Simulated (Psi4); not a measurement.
# C2H4O (SMILES CC=O): BHLYP/def2-SVPD

Aim: the vertical ionisation energy of C2H4O at BHLYP/def2-SVPD, from 2 runs. 

Program for the calculation: Psi4 1.11.

2 further runs of the same task are left out: 2 set aside as unsound or not needed.

**Experimental background.**

NIST CCCBDB quotes, for the gas: dipole moment 2.69 D.

The results are compared with them further down.

## Step 1: Starting point

The species is C2H4O (7 atoms), meant as a singlet with charge 0. As SMILES, `CC=O`. Geometry: relaxed at PBE0-D4/def2-TZVP.

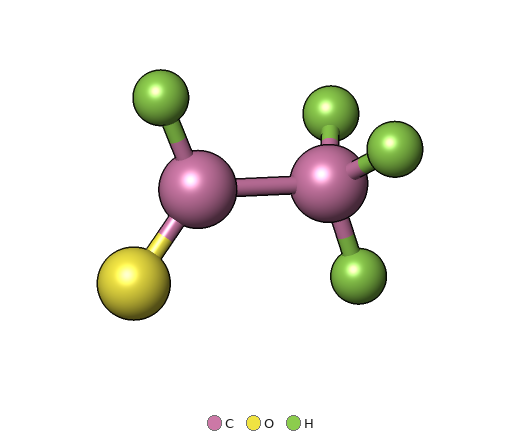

The structure, seen from a chosen angle (carbon pink, oxygen yellow, hydrogen green).

## Step 2: Energy and gradient at BHLYP/def2-SVPD

calc.py reads:

```python
import psi4

psi4.set_memory(2200000000)
psi4.set_num_threads(1)
psi4.core.set_output_file('output.dat', False)

molecule = psi4.geometry("""
0 1
C     -0.94461740     0.60278484    -0.48411004
C      1.26226146    -0.79967540     0.58180888
O      2.94653656    -1.68743094    -0.64955556
H     -2.69652580    -0.34224830     0.07866930
H     -0.82403397     0.71461883    -2.53548334
H     -1.01168378     2.50201629     0.33279967
H      1.26806292    -0.99006531     2.67590888
units au
symmetry c1
no_reorient
no_com
""")

psi4.set_options({
    'basis': 'def2-SVPD',
    'puream': True,
    'e_convergence': 1e-09,
    'd_convergence': 1e-08,
    'scf_type': 'pk',
    'dft_radial_points': 99,
    'dft_spherical_points': 590,
})

result, w = psi4.gradient('bhhlyp', return_wfn=True)
psi4.oeprop(w, 'QUADRUPOLE', 'MULLIKEN_CHARGES', 'DIPOLE', title='BHHLYP')
print('gradient / Eh bohr^-1')
print(result.np.round(6))
print(f'energy = {w.energy():.10f} Eh')
```

Launch:

```console
$ python calc.py
```

output.dat:

```text
[...]
  Running in c1 symmetry.
[...]
  Nuclear repulsion =   69.998184096392080
[...]
  Multiplicity = 1
[...]
  Nalpha       = 12
  Nbeta        = 12
[...]
    Number of basis functions: 95
[...]
   @RKS iter   1:  -153.47158531204764   -4.21673e-01   6.24225e-03 DIIS/ADIIS
[...]
   @RKS iter  11:  -153.63478751497860   -3.38218e-12   2.48407e-09 DIIS
[...]
    Orbital Energies [Eh]
    ---------------------
    Doubly Occupied:
       1A    -19.697162     2A    -10.699530     3A    -10.610389
       4A     -1.187553     5A     -0.863184     6A     -0.670790
       7A     -0.569139     8A     -0.526636     9A     -0.521803
      10A     -0.474914    11A     -0.436423    12A     -0.337529
[...]
  @RKS Final Energy:  -153.63478751497860
   => Energetics <=
    Nuclear Repulsion Energy =             69.9981840963920803
    One-Electron Energy =                -346.2991180683704329
    Two-Electron Energy =                 133.4736319351368365
    DFT Exchange-Correlation Energy =     -10.8074854781371048
    Empirical Dispersion Energy =           0.0000000000000000
    VV10 Nonlocal Energy =                  0.0000000000000000
    Total Energy =                       -153.6347875149785978
[...]
  -Total Gradient:
     Atom            X                  Y                   Z
    ------   -----------------  -----------------  -----------------
       1        0.000151048967    -0.000108122847     0.000266490867
       2       -0.006514912649     0.003592692657     0.002981086226
       3        0.008057823778    -0.004223573289    -0.006150390832
       4       -0.000476790787     0.000043091997     0.000232400556
       5       -0.000020837410     0.000047350703    -0.000399712995
       6       -0.000284618240     0.000358494559     0.000260745753
       7       -0.000911029480     0.000289393872     0.002812371557
[...]
 Multipole Moments:
 ------------------------------------------------------------------------------------
     Multipole            Electronic (a.u.)      Nuclear  (a.u.)        Total (a.u.)
 ------------------------------------------------------------------------------------
 L = 1.  Multiply by 2.5417464519 to convert [e a0] to [Debye]
 Dipole X            :        -23.1829315           22.2139762           -0.9689552
 Dipole Y            :         13.3273240          -12.7964694            0.5308547
 Dipole Z            :          4.5412723           -4.0583569            0.4829153
 Magnitude           :                                                    1.2057728
 L = 2.  Multiply by 1.3450342976 to convert [e a0^2] to [Debye ang]
 Quadrupole XX       :       -112.0544685           94.9520288          -17.1024398
 Quadrupole XY       :         54.7811382          -52.7021218            2.0790164
[...]
  Mulliken Charges: (a.u.)
   Center  Symbol    Alpha    Beta     Spin     Total
       1     C     2.81819  2.81819  0.00000  0.36362
       2     C     2.91680  2.91680  0.00000  0.16640
       3     O     4.19835  4.19835  0.00000 -0.39671
       4     H     0.47892  0.47892  0.00000  0.04217
       5     H     0.52842  0.52842  0.00000 -0.05685
       6     H     0.47892  0.47892  0.00000  0.04215
       7     H     0.58040  0.58040  0.00000 -0.16079
   Total alpha = 12.00000, Total beta = 12.00000, Total charge =  0.00000
```

On the terminal:

```text
gradient / Eh bohr^-1
[[ 1.510e-04 -1.080e-04  2.660e-04]
 [-6.515e-03  3.593e-03  2.981e-03]
 [ 8.058e-03 -4.224e-03 -6.150e-03]
 [-4.770e-04  4.300e-05  2.320e-04]
 [-2.100e-05  4.700e-05 -4.000e-04]
 [-2.850e-04  3.580e-04  2.610e-04]
 [-9.110e-04  2.890e-04  2.812e-03]]
energy = -153.6347875150 Eh
```

Run time: 24 s. Hardware: 1 thread of AMD EPYC 7R43 (Zen 3), shared host; peak memory 0.89 GiB.

## Step 3: The doublet cation at the same level

input.inp reads:

```
memory 2200 MB

molecule {
  1 2
  C     -0.499870     0.318980    -0.256180
  C      0.667960    -0.423170     0.307880
  O      1.559240    -0.892950    -0.343730
  H     -1.426940    -0.181110     0.041630
  H     -0.436060     0.378160    -1.341720
  H     -0.535360     1.324010     0.176110
  H      0.671030    -0.523920     1.416030
  units angstrom
  symmetry c1
}

set {
  basis def2-SVPD
  reference uks
  puream true
  e_convergence 1e-09
  d_convergence 1e-08
  scf_type pk
  dft_radial_points 99
  dft_spherical_points 590
  maxiter 100
}

e, wfn = gradient('bhhlyp', return_wfn=True)
oeprop(wfn, 'LOWDIN_CHARGES', 'QUADRUPOLE', 'MAYER_INDICES', title='BHHLYP')
```

Launch:

```console
$ psi4 input.inp input.out -n 1
```

input.out:

```text
[...]
  Running in c1 symmetry.
[...]
  Nuclear repulsion =   69.998184062907569
[...]
  Multiplicity = 2
[...]
  Nalpha       = 12
  Nbeta        = 11
[...]
    Number of basis functions: 95
[...]
   @UKS iter   1:  -153.17493128792432   -1.25020e-01   4.08560e-03 ADIIS/DIIS
[...]
   @UKS iter  16:  -153.26311790903947   -3.43903e-12   4.93144e-09 DIIS
[...]
   @S^2 Observed:                7.621208455E-01
[...]
    Orbital Energies [Eh]
    ---------------------
    Alpha Occupied:
       1A    -20.130050     2A    -11.024902     3A    -10.871649
       4A     -1.592795     5A     -1.144880     6A     -0.994393
       7A     -0.930831     8A     -0.864631     9A     -0.845637
      10A     -0.733499    11A     -0.729054    12A     -0.712285
    Alpha Virtual:
      13A     -0.288168    14A     -0.143328    15A     -0.111919
      16A     -0.091165    17A     -0.073292    18A     -0.061474
      19A     -0.048400    20A     -0.041368    21A     -0.015683
      22A      0.001306    23A      0.006649    24A      0.022207
      25A      0.040857    26A      0.076586    27A      0.090228
[...]
  @UKS Final Energy:  -153.26311790903947
   => Energetics <=
    Nuclear Repulsion Energy =             69.9981840629075691
    One-Electron Energy =                -338.7632698743542505
    Two-Electron Energy =                 126.1166924520759380
    DFT Exchange-Correlation Energy =     -10.6147245496687201
    Empirical Dispersion Energy =           0.0000000000000000
    VV10 Nonlocal Energy =                  0.0000000000000000
    Total Energy =                       -153.2631179090394653
[...]
  -Total Gradient:
     Atom            X                  Y                   Z
    ------   -----------------  -----------------  -----------------
       1        0.000826355524    -0.001944378376     0.016339023487
       2        0.010961042251    -0.006267045923    -0.002527794583
       3        0.004674209520    -0.002134244227    -0.007103928748
       4       -0.002167028719     0.004611278656    -0.003658916797
       5       -0.000160835339     0.000132458108    -0.000422241135
       6       -0.004781663404     0.000188878455    -0.004053989806
       7       -0.009351182933     0.005412249227     0.001430903240
[...]
 Multipole Moments:
 ------------------------------------------------------------------------------------
     Multipole            Electronic (a.u.)      Nuclear  (a.u.)        Total (a.u.)
 ------------------------------------------------------------------------------------
 L = 1.  Multiply by 2.5417464519 to convert [e a0] to [Debye]
 Dipole X            :          3.0896080           -3.7623327           -0.6727247
 Dipole Y            :         -1.8356909            2.1694872            0.3337963
 Dipole Z            :          0.0615756            0.6630046            0.7245803
 Magnitude           :                                                    1.0435493
 L = 2.  Multiply by 1.3450342976 to convert [e a0^2] to [Debye ang]
 Quadrupole XX       :        -84.0432648           74.9809625           -9.0623023
 Quadrupole XY       :         39.7864080          -41.1980330           -1.4116250
[...]
```

Wall time 46 s (1 thread of AMD EPYC 7R43 (Zen 3), shared host); peak memory 0.9 GiB.

## Step 4: Summary of results

Level: BHLYP/def2-SVPD.

```
                                          quantity          value
                       singlet C2H4O: total energy  -153.63479 Eh
                      singlet C2H4O: dipole moment         3.06 D
                        singlet C2H4O: HOMO energy       -9.18 eV
                        singlet C2H4O: LUMO energy        0.51 eV
                      singlet C2H4O: HOMO–LUMO gap        9.69 eV
           singlet C2H4O: largest force on an atom     0.565 eV/Å
                      doublet cation: total energy  -153.26312 Eh
doublet cation: HOMO energy (highest over α and β)      -19.38 eV
 doublet cation: LUMO energy (lowest over α and β)      -11.09 eV
                              doublet cation: ⟨S²⟩          0.762
          doublet cation: largest force on an atom     0.847 eV/Å
vertical ionisation energy (to the doublet cation)      10.114 eV
```

What this shows: The vertical ionisation energy comes to 10.11 eV (976 kJ/mol). The largest force (singlet C2H4O) is 0.56 eV/Å: the shape isn't a stationary point for this species at this level. −ε(HOMO) before ionisation, 9.18 eV, is 0.93 eV below this ionisation energy. Mulliken charges (singlet C2H4O) run from -0.40 on O3 to +0.36 on C1; in a basis this large or diffuse they mean little. At BHLYP/def2-SVPD: The measured dipole moment is 2.69 D (NIST CCCBDB); the computed value is 0.37 D (14 %) too high.
